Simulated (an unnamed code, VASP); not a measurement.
## BaTiO3: VASP beside the unnamed code

One calculation is typed for both programs; each brings its own data sets and cutoff. How far apart do they land?

Method: plane waves, with VASP 6.6.1 beside it; single point at PBEsol, DFT+U, in the unnamed code.

### Step 1. Set-up

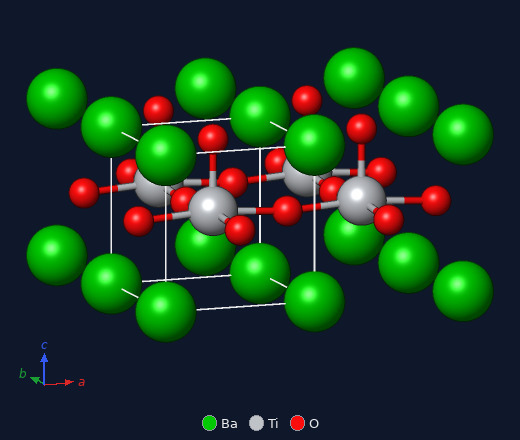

The cell as given, slightly off an axis (barium green, titanium light grey, oxygen red). 2×2×1 cells are drawn. Some periodic images of atoms are drawn too.

### Step 2. The unnamed code: single point, PBEsol, DFT+U

The unnamed code runs on its default PAW (the set named soft_2) files.

A single point gives forces, pressure and levels at one fixed geometry, so differences don't come from the geometry; what else differs is listed under the comparison.

Contents of input.yaml:

```yaml
crystal:
  lattice:
    - [3.99048, 0.0, 0.0]
    - [0.0, 3.99048, 0.0]
    - [0.0, 0.0, 4.02303]
  atoms:
    - { symbol: Ba, position: [0.0, 0.0, 0.0] }
    - { symbol: Ti, position: [0.5, 0.5, 0.522], spin: 1.0 }
    - { symbol: O, position: [0.0, 0.5, 0.488] }
    - { symbol: O, position: [0.5, 0.0, 0.488] }
    - { symbol: O, position: [0.5, 0.5, 0.979] }
hamiltonian:
  xc: pbesol
  pseudopotentials: { kind: paw }
  hubbard: { sites: [{ species: Ti, l: d, u_eff: 4.0 }] }
magnetization:
  spin_polarized: true
kpoints:
  mp_grid: { grid: [6, 6, 6] }
scf:
  occupations: { method: gaussian, width: 0.05 }
  n_extra_bands: 7
output:
  forces: true
  stress: true
  eigenvalues: true
  write_density: true
  write_potential: true
  elf: true
  volumetric_format: npy
```

Command:

```bash
$ dft run input.yaml --threads 2 --pin off --max-ram 4608MiB --backend cpu --events-out ev --progress --plain --runs-dir out
```

Numbers of over 12 decimals in the logs are rounded to 6 here.

What it wrote:

```text
Ba: projections on atomic orbitals take those of the free atom [Kr 4d10] 5s2 5p6 6s2, of charge +0.00 (hamiltonian.pseudopotentials.projection_atoms); the dataset's partial waves leave at most 9.7e-6 of an orbital's norm unspanned inside its sphere
Ti: projections on atomic orbitals take those of the free atom [Ne] 3s2 3p6 3d2 4s2, of charge +0.00 (hamiltonian.pseudopotentials.projection_atoms); the dataset's partial waves leave at most 4.1e-7 of an orbital's norm unspanned inside its sphere
O: projections on atomic orbitals take those of the free atom [He] 2s2 2p4, of charge +0.00 (hamiltonian.pseudopotentials.projection_atoms); the dataset's partial waves leave at most 1.9e-8 of an orbital's norm unspanned inside its sphere
scf.n_extra_bands = 7 over 20 filled bands (N_el = 40.0): the run solves 27 bands
Engine: dft, aarch64-unknown-linux-gnu
Pseudopotentials: kind: paw
Pseudopotential: Ba, paw, valence charge 10, recommended cutoff 420 eV (normal), Ba.paw
Pseudopotential: Ti, paw, valence charge 12, recommended cutoff 420 eV (normal), Ti.paw
Pseudopotential: O, paw, valence charge 6, recommended cutoff 420 eV (normal), O.paw
Functional definition: PBEsol
  exchange = pbesol_x
  correlation = pbesol_c
Crystal: 5 atoms, lattice volume = 64.062 Å³
Basis set: ecut = 420 eV, 1245 PW (Γ), exchange–correlation on 54×54×54 points (8 copies of the dense FFT grid, shifted against one another)
Bands: 27, of which v1, the nominal top of the filled ones, is band 20 counted from 1 (19 counted from 0)
Symmetry: 8 space group operations
Space group: P4mm (ITA 99), of the structure as read, at distance tolerance 4.0e-5 Å
Magnetic group: BNS 99.163 (UNI 823), of the structure as read, at distance tolerance 4.0e-5 Å
k-points: 40 of 216 (time reversal used)
Non-local potential: Ba, projectors of the file, l = 0: 3, l = 1: 2, l = 2: 2, l = 3: 2
Non-local potential: Ti, projectors of the file, l = 0: 3, l = 1: 2, l = 2: 3, l = 3: 1
Non-local potential: O, projectors of the file, l = 0: 2, l = 1: 2, l = 2: 1
PAW form: soft (Blöchl's): semilocal exchange-correlation on the pseudo side does not see the compensation charge
PAW frozen core: Ba, regenerated for the run's functional, and the local potential with it (the file was generated under x = pbe(κ = 0.804, μ = 0.219515), c = pbe(β = 0.066725))
PAW frozen core: Ti, regenerated for the run's functional, and the local potential with it (the file was generated under x = pbe(κ = 0.804, μ = 0.219515), c = pbe(β = 0.066725))
PAW frozen core: O, regenerated for the run's functional, and the local potential with it (the file was generated under x = pbe(κ = 0.804, μ = 0.219515), c = pbe(β = 0.066725))
PAW one-centre angular grid: Ba, 194 points (default); XC on 64 Gauss nodes
PAW one-centre angular grid: Ti, 590 points (default); XC on 64 Gauss nodes
PAW one-centre angular grid: O, 110 points (default); XC on 64 Gauss nodes
Initial density: superposition of atomic densities (chi_scale 0.1, normalization cell, long waves kept (reshape's long-wave potential 0.00 eV rms))
Starting moments: Σ|m| = 1 μB on 1 of 5 sites
Initial wavefunctions: pseudopotential atomic-orbital guess
Functional: x = pbesol(κ = 0.804, μ = 0.123457), c = pbesol(β = 0.046)
SCF iter   1: F=—  HF=-10024.416626 eV  |F-HF|=—  |Δ(HF+E_count)|=         —  Δρ=5.47e-2 (↑5.47e-2 ↓2.55e-2)  dr2=3.11e0  dr2_m=5.31e-1  M=0.000 μB ∫|m|=0.365 μB  β_m=0.30  ethr=3.10e-3  ⟨swp⟩=8.1  Hψ=12055  notcnv=0
preconditioner: auto → Resta (q_TF=auto, 2.522 Å⁻¹)  ε∞=5.0  [insulator: Δε(μ)=2.555 eV  Ē_g=12.643 eV  σ=0.050 eV  W_gap=1.00  n_scr=18 (ndim 8)  ℏωp=25.4 eV  f_vac=0.000  D(μ)=0.00/eV (n_scr^D=0)  ε∞_Penn≈5.0]
spin=Collinear: Resta preconditioning applied to the charge; magnetization (m = ρ↑ − ρ↓) channel mixes plain (no charge-response kernel on spin).
SCF iter   2: F=—  HF=-10024.063537 eV  |F-HF|=—  |Δ(HF+E_count)|=   3.53e-1  Δρ=3.54e-2 (↑3.54e-2 ↓2.10e-2)  dr2=1.29e0  dr2_m=2.67e-1  M=0.000 μB ∫|m|=0.345 μB  β_m=0.30  ethr=3.10e-3  ⟨swp⟩=3.0  Hψ=3853  notcnv=0  defer=181
SCF iter   3: F=—  HF=-10023.864676 eV  |F-HF|=—  |Δ(HF+E_count)|=   1.99e-1  Δρ=2.04e-2 (↑1.23e-2 ↓2.04e-2)  dr2=1.53e-1  dr2_m=1.24e-1  M=0.000 μB ∫|m|=0.356 μB  β_m=0.30  ethr=3.10e-3  ⟨swp⟩=3.4  Hψ=4888  notcnv=0  defer=217
SCF iter   4: F=—  HF=-10023.909907 eV  |F-HF|=—  |Δ(HF+E_count)|=   4.52e-2  Δρ=1.66e-2 (↑1.66e-2 ↓9.79e-3)  dr2=1.47e-1  dr2_m=8.12e-2  M=0.000 μB ∫|m|=0.264 μB  β_m=0.30  ethr=3.83e-4  ⟨swp⟩=3.1  Hψ=4586  notcnv=0  defer=223
SCF iter   5: F=—  HF=-10023.916015 eV  |F-HF|=—  |Δ(HF+E_count)|=   6.11e-3  Δρ=1.16e-2 (↑6.02e-3 ↓1.16e-2)  dr2=2.91e-2  dr2_m=4.22e-2  M=0.000 μB ∫|m|=0.245 μB  β_m=0.30  ethr=3.67e-4  ⟨swp⟩=3.2  Hψ=4124  notcnv=0  defer=222
SCF iter   6: F=—  HF=-10023.929097 eV  |F-HF|=—  |Δ(HF+E_count)|=   1.31e-2  Δρ=7.31e-3 (↑7.31e-3 ↓6.29e-3)  dr2=1.12e-3  dr2_m=2.68e-2  M=0.000 μB ∫|m|=0.199 μB  β_m=0.30  ethr=7.28e-5  ⟨swp⟩=2.4  Hψ=4064  notcnv=0  defer=222
SCF iter   7: F=—  HF=-10023.939587 eV  |F-HF|=—  |Δ(HF+E_count)|=   1.05e-2  Δρ=6.04e-3 (↑4.48e-3 ↓6.04e-3)  dr2=2.56e-3  dr2_m=1.61e-2  M=0.000 μB ∫|m|=0.169 μB  β_m=0.30  ethr=2.81e-6  ⟨swp⟩=2.6  Hψ=4084  notcnv=0  defer=222
Mixer restart at iter 7: flushing history
spin-set hold released at iteration 7 (site moments contracting): the magnetisation degrees of freedom join the quasi-Newton model from the next iteration; the mixer history was flushed
SCF iter   8: F=—  HF=-10023.945490 eV  |F-HF|=—  |Δ(HF+E_count)|=   5.90e-3  Δρ=4.40e-3 (↑3.98e-3 ↓4.40e-3)  dr2=2.97e-4  dr2_m=1.03e-2  M=0.000 μB ∫|m|=0.141 μB  β_m=0.65  ethr=2.81e-6  ⟨swp⟩=2.0  Hψ=3109  notcnv=0  defer=223
SCF iter   9: F=—  HF=-10023.956809 eV  |F-HF|=—  |Δ(HF+E_count)|=   1.13e-2  Δρ=2.65e-3 (↑4.55e-4 ↓2.65e-3)  dr2=5.67e-3  dr2_m=7.75e-4  M=0.000 μB ∫|m|=0.050 μB  β_m=0.57  ethr=7.44e-7  ⟨swp⟩=2.5  Hψ=3854  notcnv=0  defer=223
SCF iter  10: F=—  HF=-10023.956416 eV  |F-HF|=—  |Δ(HF+E_count)|=   3.93e-4  Δρ=7.82e-4 (↑7.82e-4 ↓5.50e-4)  dr2=6.70e-5  dr2_m=2.54e-4  M=0.000 μB ∫|m|=0.023 μB  β_m=0.79  ethr=7.44e-7  ⟨swp⟩=2.5  Hψ=4160  notcnv=0  defer=222
SCF iter  11: F=—  HF=-10023.956610 eV  |F-HF|=—  |Δ(HF+E_count)|=   1.95e-4  Δρ=1.87e-4 (↑1.25e-4 ↓1.87e-4)  dr2=7.85e-6  dr2_m=1.24e-5  M=0.000 μB ∫|m|=0.006 μB  β_m=0.81  ethr=1.68e-7  ⟨swp⟩=2.2  Hψ=3542  notcnv=0  defer=222
SCF iter  12: F=—  HF=-10023.956619 eV  |F-HF|=—  |Δ(HF+E_count)|=   8.92e-6  Δρ=4.13e-5 (↑4.13e-5 ↓3.64e-5)  dr2=2.31e-6  dr2_m=2.26e-7  M=0.000 μB ∫|m|=0.001 μB  β_m=0.72  ethr=1.96e-8  ⟨swp⟩=2.2  Hψ=3569  notcnv=0  defer=222
SCF iter  13: F=—  HF=-10023.956619 eV  |F-HF|=—  |Δ(HF+E_count)|=   2.44e-7  Δρ=1.62e-5 (↑1.33e-5 ↓1.62e-5)  dr2=3.83e-7  dr2_m=2.32e-8  M=0.000 μB ∫|m|=0.000 μB  β_m=0.65  ethr=5.78e-9  ⟨swp⟩=2.0  Hψ=3202  notcnv=0  defer=222
iter 14 did not close the SCF: its close was put off for a magnetic moment that had not settled (scf_convergence_deferred on its scf_iter line)
SCF iter  14: F=-10023.956619 eV  HF=-10023.956619 eV  |F-HF|=1.91e-9  |Δ(HF+E_count)|=   4.05e-8  Δρ=5.88e-6 (↑4.28e-6 ↓5.88e-6)  dr2=2.68e-8  dr2_m=8.88e-9  M=0.000 μB ∫|m|=0.000 μB  β_m=0.82  ethr=2.50e-10  ⟨swp⟩=13.8  Hψ=17559  notcnv=0
iter 15 did not close the SCF: its close was put off for a magnetic moment that had not settled (scf_convergence_deferred on its scf_iter line)
SCF iter  15: F=-10023.956619 eV  HF=-10023.956619 eV  |F-HF|=1.96e-10  |Δ(HF+E_count)|=   1.49e-8  Δρ=5.45e-7 (↑5.33e-7 ↓5.45e-7)  dr2=1.16e-10  dr2_m=1.41e-10  M=0.000 μB ∫|m|=0.000 μB  β_m=0.91  ethr=6.70e-11  ⟨swp⟩=5.0  Hψ=11618  notcnv=0
SCF iter  16: F=-10023.956619 eV  HF=-10023.956619 eV  |F-HF|=6.00e-11  |Δ(HF+E_count)|=  2.91e-10  Δρ=1.87e-7 (↑1.87e-7 ↓1.69e-7)  dr2=7.17e-11  dr2_m=3.87e-12  M=0.000 μB ∫|m|=0.000 μB  ethr=1.00e-12  ⟨swp⟩=4.2  Hψ=9855  notcnv=0
SCF 1 converged in 16 iterations: F = -10023.956619 eV  dr2 = 7.17e-11
  greatest PAW one-centre occupation: 0.999 electrons in one spin orbital (limit 2), on the Ti atom at site 1 (counted from 0), in its partial waves of l = 0
WARN: the starting moments were not kept: the SCF closed with an absolute magnetisation of 1.7e-6 μB, where they sum to 1 μB in size (1 site). That is at most 0.1 of that sum. Measured as dr2_m measures the in/out step, that magnetisation stands 9.1e-13 eV from none, at or under the dr2_threshold of 1.0e-7 eV: it is no larger than a step whose dr2_m would equal this threshold. The system may hold no moment; this SCF  [...]
SCF converged after 16 iterations
Magnetization: 0.0000 μB (20.0000 up, 20.0000 down)
Absolute magnetization: 0.0000 μB (∫|ρ↑−ρ↓|, with the PAW one-centre terms)
Spin contamination: 0.0000 ħ² per cell (⟨S²⟩ above its minimum at these occupations)
Per-site moments (μB) at R_I (Å): [(-1.4596323062166223e-10, 1.154653), (7.633834991491734e-8, 0.758391), (9.681739169349326e-8, 0.824968), (9.68173916217672e-8, 0.824968), (-4.5506497011872e-7, 0.758391)]
Free energy (F): -10023.956619 eV
Harris-Foulkes:  -10023.956619 eV  (|F-HF|=6.00e-11)
Internal energy: -10023.956619 eV  (E = F + TS)
E sigma→0 (E₀):  -10023.956619 eV
Fermi energy:    11.576595 eV
--- Per-component energies (eV) ---
  E_band       = -145.277044
  E_kinetic    = 967.726164
  E_local      = -2095.583425  (includes V_loc(G=0)·N_el)
  E_nonlocal   = 205.651000
  E_hartree    = 813.250951
  E_xc         = -486.502622
  E_vxc        = -543.410381  (∫ρ·V_xc dr)
  E_hubbard    = 3.400230  (on-site DFT+U / exact-exchange correction)
  E_vhub       = 2.357204  (the Hubbard potential's part of the band-sum identity)
  E_paw        = -6616.126483  (= ΣΔE_a)
  E_vpaw       = -308.527141  (= ΣTr[D̂ρ^β])
  E_aug_tail   = 0.007465  (compensation charges beyond the density's cutoff)
  E_ewald      = -2816.176581
  E_core_change = 0.396681  (= ΣΔE_core)
  E_smearing   = -0.000000  (= −TS)
  E_closure    = 0.000000  (closes the sum)
  Σ components = -10023.956619   (vs F -10023.956619, Δ=0.00e0)
--- Forces (eV/Å), atoms counted from 1 ---
  atom   1  Ba     0.00000000    -0.00000000     0.17517526
  atom   2  Ti    -0.00000000    -0.00000000    -0.46597486
  atom   3  O      0.00000000     0.00000000     0.04591144
  atom   4  O      0.00000000     0.00000000     0.04591144
  atom   5  O      0.00000000    -0.00000000     0.19897182
  max |Σ_I F_I| component: 4.91e-6 eV/Å
--- Stress (GPa, compression-positive) ---
       -1.729362       0.000000       0.000000
        0.000000      -1.729362       0.000000
        0.000000       0.000000       0.632889
  P = ⅓ Tr σ = -0.9419 GPa (-9.419 kbar)
--- Band table (eV; the first three rows and the last of 80) ---
  k-point 0 ↑: bands = [... 16 lower, 9.1936, 9.9660, 10.0657, 10.0657, 12.7228, 12.9859, 12.9859, 14.3433, ... 3 higher]
  k-point 1 ↑: bands = [... 16 lower, 8.9704, 9.4710, 9.9622, 9.9622, 12.7523, 13.3446, 13.3446, 14.3502, ... 3 higher]
  k-point 2 ↑: bands = [... 16 lower, 8.5845, 8.7348, 9.7638, 9.7638, 12.8131, 14.0015, 14.0015, 14.3604, ... 3 higher]
  k-point 39 ↓: bands = [... 16 lower, 8.1600, 10.2515, 10.2515, 10.4304, 14.7999, 14.7999, 14.8253, 16.7512, ... 3 higher]
Occupation matrices written to <dir>
```

The job ended after 37 s (2 threads of Arm Neoverse N1, shared host; peak memory 0.48 GiB).

The run ends at a pressure of -0.94 GPa, with forces up to 0.47 eV/Å.

(Continued in part 2 of 2.)

[Lines on the potential files, build, host, timing and source positions are cut from VASP's logs without a mark.]

[Logs are printed without paths, hosts, clocks, repeated set-up lines and the standing remarks that a program may print on its own settings, such as how far it seeks lower states.]

[Hosts, paths, dates, database ids (printed as entryN), source tags and the programs' standing remarks are cut or masked in the printed files.]
